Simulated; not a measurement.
**CmAs (Fm-3m): electron–phonon coupling and resistivity**

How good a conductor is CmAs (Fm-3m) when only phonons scatter, and how much computing does the answer need?

Method: DFT PBE, scalar-relativistic, plane waves, PAW.

In doubt: an open 5f shell, unless half filled, can sit in one of many states, so energies may not be the lowest and differences between runs may mislead.

## 1. Starting point

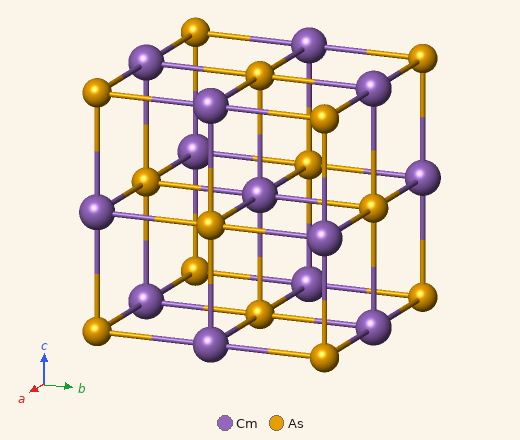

The cell as given, slightly off an axis (curium purple, arsenic orange). This picture shows the conventional cell, with its axes. Some periodic images of atoms are drawn too.

Coordinates:

```cif
data_structure
_symmetry_space_group_name_H-M 'Fm-3m'
_symmetry_Int_Tables_number 225
_cell_length_a 5.9010
_cell_length_b 5.9010
_cell_length_c 5.9010
_cell_angle_alpha 90.000
_cell_angle_beta 90.000
_cell_angle_gamma 90.000
_cell_volume 205.48
loop_
_atom_site_label
_atom_site_type_symbol
_atom_site_symmetry_multiplicity
_atom_site_Wyckoff_symbol
_atom_site_fract_x
_atom_site_fract_y
_atom_site_fract_z
_atom_site_occupancy
Cm1 Cm 4 b 0.50000 0.00000 0.00000 1
As1 As 4 a 0.00000 0.00000 0.00000 1
```

## 2. Single point at the fixed cell

The cubic cell is held at the measured volume, so this step is a single point, with the mesh and smearing of its input.

The input, input.yaml:

```yaml
crystal:
  lattice:
    - [0.0, 2.9505, 2.9505]
    - [2.9505, 0.0, 2.9505]
    - [2.9505, 2.9505, 0.0]
  atoms:
    - { symbol: Cm, position: [0.5, 0.5, 0.5], spin: 7.37 }
    - { symbol: As, position: [0.0, 0.0, 0.0] }
kpoints:
  mp_grid: { grid: [8, 8, 8] }
hamiltonian:
  xc: pbe
scf:
  occupations: { method: gaussian, width: 0.1 }
output:
  forces: true
  stress: true
  eigenvalues: true
  populations: true
magnetization:
  spin_polarized: true
```

The run is started by

```console
> dft run input.yaml --threads 8 --pin off --max-ram 20480MiB --backend cpu --events-out ev --progress --plain --runs-dir out
```

Numbers of over 12 decimals in the logs are rounded to 6 here.

Log:

```text
Cm: projections on atomic orbitals take those of the free atom [Xe 4f14 5d10] 5f7 6s2 6p6 6d1 7s2, of charge +0.00 (hamiltonian.pseudopotentials.projection_atoms); the dataset's partial waves leave at most 1.5e-4 of an orbital's norm unspanned inside its sphere
Engine: dft, aarch64-unknown-linux-gnu
Pseudopotentials: kind: paw
Pseudopotential: Cm, paw, valence charge 18, recommended cutoff 420 eV (normal), Cm.paw
Pseudopotential: As, paw, valence charge 15, recommended cutoff 420 eV (normal), As.paw
Functional definition: PBE
  parameter kappa = 0.804
  parameter beta = 0.066725
  exchange = pbe_x(kappa = kappa, mu = beta*pi^2/3)
  correlation = pbe_c(beta = beta)
Crystal: 2 atoms, lattice volume = 51.371 Å³
Basis set: ecut = 420 eV, 965 PW (Γ), exchange–correlation on 60×60×60 points (8 copies of the dense FFT grid, shifted against one another)
Bands: 25, of which v1, the nominal top of the filled ones, is band 17 counted from 1 (16 counted from 0)
Symmetry: 48 space group operations
Space group: Fm-3m (ITA 225), of the structure as read, at distance tolerance 3.7e-5 Å
Magnetic group: BNS 225.116 (UNI 1618), of the structure as read, at distance tolerance 3.7e-5 Å
k-points: 29 of 512
Non-local potential: Cm, projectors of the file, l = 0: 3, l = 1: 2, l = 2: 2, l = 3: 3
Non-local potential: As, projectors of the file, l = 0: 2, l = 1: 2, l = 2: 3, l = 3: 1
PAW form: soft (Blöchl's): semilocal exchange-correlation on the pseudo side does not see the compensation charge
PAW one-centre angular grid: Cm, 590 points (default); XC on 64 Gauss nodes
PAW one-centre angular grid: As, 590 points (default); XC on 64 Gauss nodes
Initial density: superposition of atomic densities (chi_scale 0.1, normalization cell, long waves kept (reshape's long-wave potential 0.00 eV rms))
Starting moments: Σ|m| = 7.37 μB on 1 of 2 sites
Initial wavefunctions: pseudopotential atomic-orbital guess
Functional: x = pbe(κ = 0.804, μ = 0.219515), c = pbe(β = 0.066725)
SCF iter   1: F=—  HF=-21053.506521 eV  |F-HF|=—  |Δ(HF+E_count)|=         —  Δρ=2.57e-2 (↑2.57e-2 ↓2.18e-2)  dr2=1.48e0  dr2_m=2.16e-2  M=6.940 μB ∫|m|=7.100 μB  β_m=0.30  ethr=3.10e-3  ⟨swp⟩=5.2  Hψ=5302  notcnv=0
Mixer restart at iter 1: flushing history
preconditioner: auto → Kerker (q_TF=auto, 2.534 Å⁻¹)  [metal: Δε(μ)=0.045 eV  Ē_g=11.388 eV  σ=0.100 eV  W_gap=0.24  n_scr=14 (ndim 8)  ℏωp=23.7 eV  f_vac=0.000  D(μ)=0.56/eV (n_scr^D=0)]
spin=Collinear: Kerker preconditioning applied to the charge; magnetization (m = ρ↑ − ρ↓) channel mixes plain (no charge-response kernel on spin).
SCF iter   2: F=—  HF=-21053.298303 eV  |F-HF|=—  |Δ(HF+E_count)|=   2.08e-1  Δρ=1.70e-2 (↑1.70e-2 ↓1.61e-2)  dr2=6.83e-1  dr2_m=7.91e-3  M=6.951 μB ∫|m|=7.102 μB  β_m=0.55  ethr=3.10e-3  ⟨swp⟩=2.0  Hψ=2295  notcnv=0  defer=104
preconditioner: auto → none  [insulator: Δε(μ)=0.112 eV  Ē_g=11.370 eV  σ=0.100 eV  W_gap=0.56  n_scr=14 (ndim 8)  ℏωp=23.7 eV  f_vac=0.000  D(μ)=0.52/eV (n_scr^D=0)  ε∞_Penn≈5.4]
SCF iter   3: F=—  HF=-21053.116587 eV  |F-HF|=—  |Δ(HF+E_count)|=   1.82e-1  Δρ=4.01e-3 (↑3.69e-3 ↓4.01e-3)  dr2=2.04e-2  dr2_m=2.36e-4  M=6.974 μB ∫|m|=7.115 μB  β_m=0.65  ethr=2.07e-3  ⟨swp⟩=2.3  Hψ=2423  notcnv=0  defer=104
SCF iter   4: F=—  HF=-21053.122135 eV  |F-HF|=—  |Δ(HF+E_count)|=         —  Δρ=1.21e-3 (↑1.21e-3 ↓9.52e-4)  dr2=2.16e-3  dr2_m=1.63e-4  M=6.971 μB ∫|m|=7.132 μB  β_m=0.65  ethr=6.17e-5  ⟨swp⟩=2.4  Hψ=2808  notcnv=0  defer=103
Mixer restart at iter 4: flushing history
SCF iter   5: F=—  HF=-21053.123580 eV  |F-HF|=—  |Δ(HF+E_count)|=   1.45e-3  Δρ=1.23e-3 (↑9.38e-4 ↓1.23e-3)  dr2=3.11e-3  dr2_m=2.02e-5  M=6.973 μB ∫|m|=7.139 μB  β_m=0.58  ethr=6.56e-6  ⟨swp⟩=2.0  Hψ=2491  notcnv=0  defer=104
SCF iter   6: F=—  HF=-21053.125755 eV  |F-HF|=—  |Δ(HF+E_count)|=   2.17e-3  Δρ=6.37e-4 (↑3.37e-4 ↓6.37e-4)  dr2=1.13e-4  dr2_m=8.38e-5  M=6.974 μB ∫|m|=7.143 μB  β_m=0.78  ethr=6.56e-6  ⟨swp⟩=2.0  Hψ=2191  notcnv=0  defer=104
SCF iter   7: F=—  HF=-21053.127399 eV  |F-HF|=—  |Δ(HF+E_count)|=   1.64e-3  Δρ=2.31e-4 (↑1.68e-4 ↓2.31e-4)  dr2=5.59e-5  dr2_m=3.72e-6  M=6.975 μB ∫|m|=7.151 μB  β_m=0.75  ethr=3.43e-7  ⟨swp⟩=2.3  Hψ=2359  notcnv=0  defer=104
SCF iter   8: F=—  HF=-21053.127476 eV  |F-HF|=—  |Δ(HF+E_count)|=   7.78e-5  Δρ=1.07e-4 (↑1.07e-4 ↓4.81e-5)  dr2=3.14e-6  dr2_m=2.39e-6  M=6.975 μB ∫|m|=7.153 μB  β_m=0.85  ethr=1.70e-7  ⟨swp⟩=2.0  Hψ=2439  notcnv=0  defer=104
SCF iter   9: F=—  HF=-21053.127486 eV  |F-HF|=—  |Δ(HF+E_count)|=   9.78e-6  Δρ=3.11e-5 (↑1.64e-5 ↓3.11e-5)  dr2=9.81e-7  dr2_m=1.01e-7  M=6.975 μB ∫|m|=7.153 μB  β_m=0.69  ethr=9.51e-9  ⟨swp⟩=2.0  Hψ=2365  notcnv=0  defer=104
SCF iter  10: F=—  HF=-21053.127487 eV  |F-HF|=—  |Δ(HF+E_count)|=   5.68e-7  Δρ=1.02e-5 (↑4.36e-6 ↓1.02e-5)  dr2=7.75e-8  dr2_m=1.09e-8  M=6.975 μB ∫|m|=7.153 μB  β_m=0.85  ethr=2.97e-9  ⟨swp⟩=2.0  Hψ=2374  notcnv=0  defer=104
SCF iter  11: F=-21053.127487 eV  HF=-21053.127487 eV  |F-HF|=2.04e-10  |Δ(HF+E_count)|=   3.13e-7  Δρ=7.73e-7 (↑7.69e-7 ↓7.73e-7)  dr2=6.16e-10  dr2_m=1.79e-10  M=6.975 μB ∫|m|=7.154 μB  ethr=2.35e-10  ⟨swp⟩=6.8  Hψ=6157  notcnv=0
SCF 1 converged in 11 iterations: F = -21053.127487 eV  dr2 = 6.16e-10
  greatest PAW one-centre occupation: 0.999 electrons in one spin orbital (limit 2), on the As atom at site 1 (counted from 0), in its partial waves of l = 2
SCF converged after 11 iterations
Magnetization: 6.9748 μB (19.9874 up, 13.0126 down)
Absolute magnetization: 7.1500 μB (∫|ρ↑−ρ↓|, with the PAW one-centre terms)
Spin contamination: 0.0394 ħ² per cell (⟨S²⟩ above its minimum at these occupations)
Per-site moments (μB) at R_I (Å): [(6.703737, 1.217081), (-0.083915, 1.217081)]
Free energy (F): -21053.127487 eV
Harris-Foulkes:  -21053.127487 eV  (|F-HF|=2.04e-10)
Internal energy: -21053.125808 eV  (E = F + TS)
E sigma→0 (E₀):  -21053.126647 eV
Entropy (-TS):   -0.001679 eV (-0.840 meV/atom)
Fermi energy:    13.119426 eV
--- Per-component energies (eV) ---
  E_band       = -187.041634
  E_kinetic    = 461.533317
  E_local      = -3436.732982  (includes V_loc(G=0)·N_el)
  E_nonlocal   = 110.465965
  E_hartree    = 1598.190657
  E_xc         = -256.469688
  E_vxc        = -273.118258  (∫ρ·V_xc dr)
  E_paw        = -15741.030934  (= ΣΔE_a)
  E_vpaw       = -245.571924  (= ΣTr[D̂ρ^β])
  E_aug_tail   = 0.000008  (compensation charges beyond the density's cutoff)
  E_ewald      = -3789.082151
  E_smearing   = -0.001679  (= −TS)
  E_closure    = 0.000000  (closes the sum)
  Σ components = -21053.127487   (vs F -21053.127487, Δ=0.00e0)
--- Forces (eV/Å), atoms counted from 1 ---
  atom   1  Cm     0.00000000    -0.00000000    -0.00000000
  atom   2  As    -0.00000000    -0.00000000    -0.00000000
  max |Σ_I F_I| component: 6.23e-29 eV/Å
--- Stress (GPa, compression-positive) ---
        1.017108      -0.000000      -0.000000
        0.000000       1.017108       0.000000
       -0.000000       0.000000       1.017108
  P = ⅓ Tr σ = 1.0171 GPa (10.171 kbar)
--- Band table (eV; the first three rows and the last of 58) ---
  k-point 0 ↑: bands = [... 13 lower, 10.1782, 10.3993, 10.3993, 10.3993, 14.1751, 14.1751, 14.1751, 14.2060, ... 4 higher]
  k-point 1 ↑: bands = [... 13 lower, 10.1909, 10.3693, 10.3693, 10.4004, 12.5613, 13.0620, 13.0620, 14.5732, ... 4 higher]
  k-point 2 ↑: bands = [... 13 lower, 10.2227, 10.3072, 10.3072, 10.4031, 11.1341, 11.9445, 11.9445, 15.0490, ... 4 higher]
  k-point 28 ↓: bands = [... 13 lower, 13.8994, 13.8994, 14.1349, 14.1349, 14.2266, 14.2741, 14.4378, 16.9968, ... 4 higher]
--- Löwdin populations: 2 sites ---
  site symbol       q [e]    m [muB]
     0     Cm     17.7337     7.1163
     1     As     15.2335    -0.1498
  spilling = 0.000993 (of n_electrons = 33.000000)
```

Wall time 1.5 s (8 threads of Arm Neoverse V2, shared host); peak memory 0.44 GiB; 7.7 s of CPU time.

In the SCF lines HF is the Harris–Foulkes energy and dr2 the Hartree energy of the density residual, in eV; the loop may stop once dr2 is under the threshold and the program's other checks hold. Hψ counts applications of the Hamiltonian.

Numbers from this step:

- magnetization: 6.975 μB
- absolute magnetization: 7.150 μB
- site moments: 6.704, -0.08392 μB
- pressure: 1.017 GPa
- volume per atom: 25.69 Å³/atom
- metallic on mesh: yes
- gap on the k-mesh: 0 eV

The cell carries a net spin moment of 6.97 μB and an absolute one of 7.15 μB.

## 3. Ground state at the measured cell

The cubic cell is held at the measured volume, so this step is a single point, with the mesh and smearing of its input.

Edit input.yaml of step 2 so:

```diff
@@ -13,3 +13,3 @@
 scf:
-  occupations: { method: gaussian, width: 0.1 }
+  occupations: { method: gaussian, width: 0.15 }
 output:
```

Wider smearing eases the sum over k-points of a metal but moves the result away from its zero-temperature value.

Log:

```text
[the first part of the log is left out]
  E_band       = -187.066135
  E_kinetic    = 461.526308
  E_local      = -3436.711078  (includes V_loc(G=0)·N_el)
  E_nonlocal   = 110.466114
  E_hartree    = 1598.171193
  E_xc         = -256.465522
  E_vxc        = -273.112868  (∫ρ·V_xc dr)
  E_paw        = -15741.029470  (= ΣΔE_a)
  E_vpaw       = -245.569922  (= ΣTr[D̂ρ^β])
  E_aug_tail   = 0.000008  (compensation charges beyond the density's cutoff)
  E_ewald      = -3789.082151
  E_smearing   = -0.003947  (= −TS)
  E_closure    = 0.000000  (closes the sum)
  Σ components = -21053.128545   (vs F -21053.128545, Δ=0.00e0)
[...]
--- Stress (GPa, compression-positive) ---
        0.994501       0.000000       0.000000
        0.000000       0.994501      -0.000000
       -0.000000       0.000000       0.994501
  P = ⅓ Tr σ = 0.9945 GPa (9.945 kbar)
--- Band table (eV; the first three rows and the last of 58) ---
[...]
--- Löwdin populations: 2 sites ---
  site symbol       q [e]    m [muB]
     0     Cm     17.7345     7.1121
     1     As     15.2327    -0.1512
  spilling = 0.000994 (of n_electrons = 33.000000)
```

Wall time 1.4 s (8 threads); peak memory 0.43 GiB.

Numbers from this step:

- magnetization: 6.969 μB
- absolute magnetization: 7.147 μB
- site moments: 6.702, -0.08497 μB
- pressure: 0.9945 GPa

Against step 2 (now smearing width 0.15 eV), the free energy moves by -0.5 meV an atom and the pressure goes from 1.02 GPa to 0.995 GPa.

## 4. Phonons by linear response: q 2×2×2, k 4×4×4

Before any scattering is computed, the phonons show whether the structure is a minimum.

input.yaml, the sections that differ from step 3:

```yaml
kpoints:
  mp_grid: { grid: [4, 4, 4] }
output:
  eigenvalues: true
  populations: true
phonons:
  method: dfpt
  qmesh: [2, 2, 2]
  temperatures: { t_max: 400, t_step: 50 }
  qpath:
    path:
      - [[0.0, 0.0, 0.0], [0.5, 0.0, 0.5], [0.625, 0.25, 0.625]]
      - [[0.375, 0.375, 0.75], [0.0, 0.0, 0.0], [0.5, 0.5, 0.5], [0.5, 0.25, 0.75], [0.5, 0.0, 0.5]]
    npoints: 10
  masses: [{ species: Cm, mass: 247.07 }]
# crystal, hamiltonian, scf, magnetization: as in step 3
```

Log:

```text
[...]
Crystal: 2 atoms, lattice volume = 51.371 Å³
Basis set: ecut = 420 eV, 965 PW (Γ), exchange–correlation on 60×60×60 points (8 copies of the dense FFT grid, shifted against one another)
Bands: 25, of which v1, the nominal top of the filled ones, is band 17 counted from 1 (16 counted from 0)
Symmetry: 48 space group operations
[...]
k-points: 8 of 64
[...]
Starting moments: Σ|m| = 7.37 μB on 1 of 2 sites
[...]
SCF 1 converged in 12 iterations: F = -21053.083485 eV  dr2 = 2.48e-9
[...]
a single point of the input's cell can leave the moments in the input for a lower state (scf.lower_state_search): this run first made a single point of its cell. This run's own SCFs start from the density of the state that the single point found, with the moments in the input. The single point stayed on the moments in the input.
[...]
Stability of the state it starts from, as read at its close in the collinear treatment: not read negative (Ritz values of 1 − χ₀K, real part plus size of imaginary part, from 0.87 to 1.1, by its mixing steps under the symmetry group of the SCF that read it); its run was given moments
Starting moments: Σ|m| = 7.37 μB on 1 of 2 sites; this step starts from the density that it was given
iter 1 solved again at ethr=2.77e-8 eV; its pass at ethr=3.10e-3 eV (dr2=9.13e-6 eV) is discarded
[...]
SCF iter   6: F=-21053.083485 eV  HF=-21053.083485 eV  |F-HF|=0.00e0  |Δ(HF+E_count)|=  3.64e-12  Δρ=1.97e-8 (↑8.41e-9 ↓1.97e-8)  dr2=3.51e-13  dr2_m=4.82e-14  M=6.920 μB ∫|m|=7.137 μB  ethr=1.00e-12  ⟨swp⟩=3.9  Hψ=1385  notcnv=0
SCF 2 converged in 6 iterations: F = -21053.083485 eV  dr2 = 3.51e-13
[...]
SCF iter   1: F=—  HF=-21053.083485 eV  |F-HF|=—  |Δ(HF+E_count)|=         —  Δρ=2.34e-7 (↑1.18e-7 ↓2.34e-7)  dr2=1.37e-11  dr2_m=6.01e-12  M=6.920 μB ∫|m|=7.137 μB  β_m=0.30  ethr=2.74e-8  ⟨swp⟩=3.4  Hψ=2665  notcnv=0
eigensolver tolerance schedule: the retry pair's looser diagonalisation over-reported the residual by 660758.90 of it (diagonalisation noise at an unbounded share of the residual, at the tolerance the schedule requests for it); recorded, not acted on — ethr = c·dr2/N_el stays at c = 1.0e-1
[...]
SCF iter   2: F=—  HF=-21053.083485 eV  |F-HF|=—  |Δ(HF+E_count)|=   8.68e-8  Δρ=7.17e-8 (↑3.76e-8 ↓7.17e-8)  dr2=1.86e-12  dr2_m=5.01e-13  M=6.920 μB ∫|m|=7.137 μB  β_m=0.26  ethr=1.00e-12  ⟨swp⟩=2.4  Hψ=1607  notcnv=0
SCF iter   3: F=-21053.083485 eV  HF=-21053.083485 eV  |F-HF|=7.28e-12  |Δ(HF+E_count)|=  3.64e-12  Δρ=5.72e-8 (↑2.49e-8 ↓5.72e-8)  dr2=9.98e-13  dr2_m=3.19e-13  M=6.920 μB ∫|m|=7.137 μB  ethr=1.00e-12  ⟨swp⟩=1.3  Hψ=875  notcnv=0
SCF 3 converged in 3 iterations: F = -21053.083485 eV  dr2 = 9.98e-13
phonons: the bands overlap, so this run is a metal and interpolates without the dipole-dipole term. If the crystal is really an insulator or semiconductor, its LO-TO splitting is missing
NSCF: frozen V_eff on 8 k-points
[...]
DFPT response loops at q = (0, 0, 0) (fractional): preconditioner auto → Kerker (q_TF=auto, 2.534 Å⁻¹) (partly filled bands, converged f_vac=0.000); β = 1.00, the filter's whole step (`scf.mixing.beta` (0.30) is not read by the response loops under this deck's `scf.mixing.preconditioner`; to damp them name `kerker` or `kerker_dos`, under which they read `scf.mixing.beta`, and type it under 1.00, their step now; both keys bind the ground state too); Anderson in place of MSR1
[...]
SCF converged after 6 iterations
Magnetization: 6.9197 μB (19.9598 up, 13.0402 down)
Absolute magnetization: 7.1331 μB (∫|ρ↑−ρ↓|, with the PAW one-centre terms)
[...]
Per-site moments (μB) at R_I (Å): [(6.686397, 1.217081), (-0.102146, 1.217081)]
Free energy (F): -21053.083485 eV
[...]
Internal energy: -21053.069639 eV  (E = F + TS)
E sigma→0 (E₀):  -21053.076562 eV
Entropy (-TS):   -0.013846 eV (-6.923 meV/atom)
Fermi energy:    13.056404 eV
[...]
--- Band table (eV; the first three rows and the last of 16) ---
  k-point 0 ↑: bands = [... 13 lower, 10.1897, 10.4109, 10.4109, 10.4109, 14.1842, 14.1842, 14.1842, 14.2075, ... 4 higher]
  k-point 1 ↑: bands = [... 13 lower, 10.2342, 10.3187, 10.3187, 10.4148, 11.1426, 11.9498, 11.9498, 15.0576, ... 4 higher]
  k-point 2 ↑: bands = [... 13 lower, 10.2512, 10.3472, 10.3472, 10.4186, 10.4246, 10.7516, 10.7516, 17.0278, ... 4 higher]
  k-point 7 ↓: bands = [... 13 lower, 13.8989, 13.8989, 14.1360, 14.1360, 14.2270, 14.2782, 14.4394, 16.9886, ... 4 higher]
--- Phonons (Γ-DFPT): 2 representative perturbations + reference (Σ response iterations 12) ---
  ASR residual: 2.347e-5 → 0.000e0 eV/Å²; symmetrization residual: 6.676e-10 eV/Å²
  ASR residual per site (eV/Å²): 2.35e-5 2.70e-6
  Γ frequencies (cm⁻¹): 0.00 0.00 0.00 96.41 96.41 96.41
--- Phonons (arbitrary-q DFPT): 3 irreducible q on the 2×2×2 mesh ---
  q = [0.0000, 0.0000, 0.0000] (star 1, of the zone-centre solve; hermiticity 6.79e-10, symmetrization 7.45e-11): -0.00 0.00 0.00 96.41 96.41 96.41
  q = [0.0000, 0.0000, -0.5000] (star 4, 2 solved perturbations in 24 linear systems a pass and spin channel, the states on 24 of 64 k-point pairs; hermiticity 1.46e-13, symmetrization 2.01e-12): 76.15 76.15 118.15 148.54 148.54 173.91
[...]
sum rule: each row above includes the acoustic sum rule's correction from the zone centre's row sums; it moved no ω² by more than (0.16 cm⁻¹)²
  mesh force constants: q→R imaginary residual 2.73e-17; ASR residual 2.347e-5 → 0.000e0 eV/Å²; symmetrization residual 5.329e-15 eV/Å²
  interpolated dispersion: 62 rows × 6 modes
  density of states and harmonic sums: on the 18×18×18 q-mesh, interpolated from the force constants of a 2×2×2 supercell (no non-analytic term)
  largest difference from the sums on the solved wave vectors: F 1.82e-2 eV, S 7.77e-5 and C_V 3.23e-5 eV/K
  zero-point energy: 0.040468 eV/cell   skipped modes (ω ≤ 0): 3   left out of the sums: 8.57e-5 of the cell's modes: C_V's classical limit lies that fraction below 3 k_B per atom; for a crystal, a wire or a layer, F and S can be off by more, and a phonons.interpolated_qmesh denser along its periods is the remedy for the sampling
--- Löwdin populations: 2 sites ---
  site symbol       q [e]    m [muB]
     0     Cm     17.7449     7.0893
     1     As     15.2224    -0.1773
  spilling = 0.000991 (of n_electrons = 33.000000)
```

The job ended after 6.6 s (8 threads; peak memory 0.88 GiB; 37 s of CPU time).

This step gave:

* magnetization: 6.920 μB
* absolute magnetization: 7.133 μB
* site moments: 6.686, -0.1021 μB
* zero point energy: 0.04047 eV/cell
* share of imaginary modes in the plain interpolation between solved wavevectors: 0
* highest frequency, solved or plainly interpolated: 173.9 cm⁻¹
* Debye temperature (second moment): 214 K

Solved on the 2×2×2 mesh alone; all other wavevectors are interpolated. Phonon branches along the path, in cm⁻¹:

```csv
point,branch 1,branch 2,branch 3,branch 4,branch 5,branch 6
Γ,0,0,0,96,96,96
X,55,55,74,126,126,160
U,63,79,82,135,145,161
jump to K,63,79,82,135,145,161
Γ,0,0,0,96,96,96
L,76,76,118,148,148,174
W,74,76,76,134,154,154
X,55,55,74,126,126,160
```

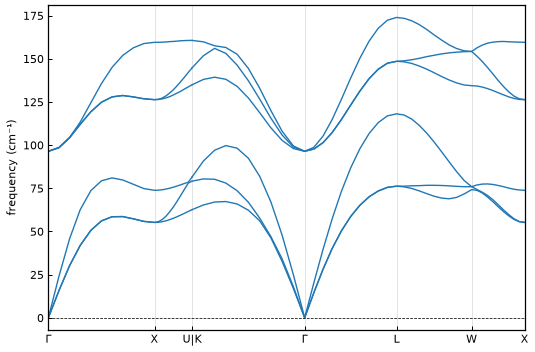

Phonon branches along the path.

Lowest modes at the softest wavevector of the mesh. The modes at q = (0.000, 0.500, 0.500) (shares of kinetic energy by element, %):

```csv
mode,frequency (cm⁻¹),Cm %,As %
1,55.2,91,9
2,55.2,91,9
3,73.8,86,14
4,126.3,9,91
5,126.3,9,91
6,159.5,14,86
```

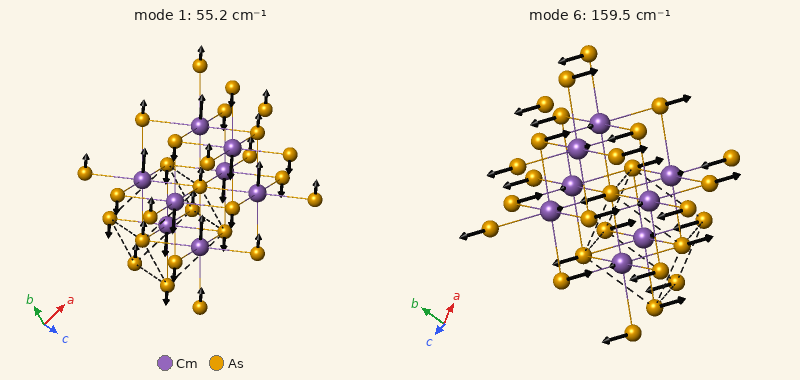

Displacement patterns of modes 1 and 6 at q = (0.000, 0.500, 0.500); arrows are exaggerated. Bonds to atoms that aren't drawn are left out. 2×2×2 cells are drawn. The axes are those of the cell as run, not the conventional ones. Some periodic images of atoms are drawn too.

Among the solved wavevectors the lowest mode, translations apart, is 55.2 cm⁻¹, so these are real on this k mesh.

(Part 1 of 4 ends here.)

[Logs are printed without paths, hosts, clocks, repeated set-up lines and the standing remarks that a program may print on its own settings, such as how far it seeks lower states.]

[Hosts, paths, dates, database ids (printed as entryN), source tags and the programs' standing remarks are cut or masked in the printed files.]
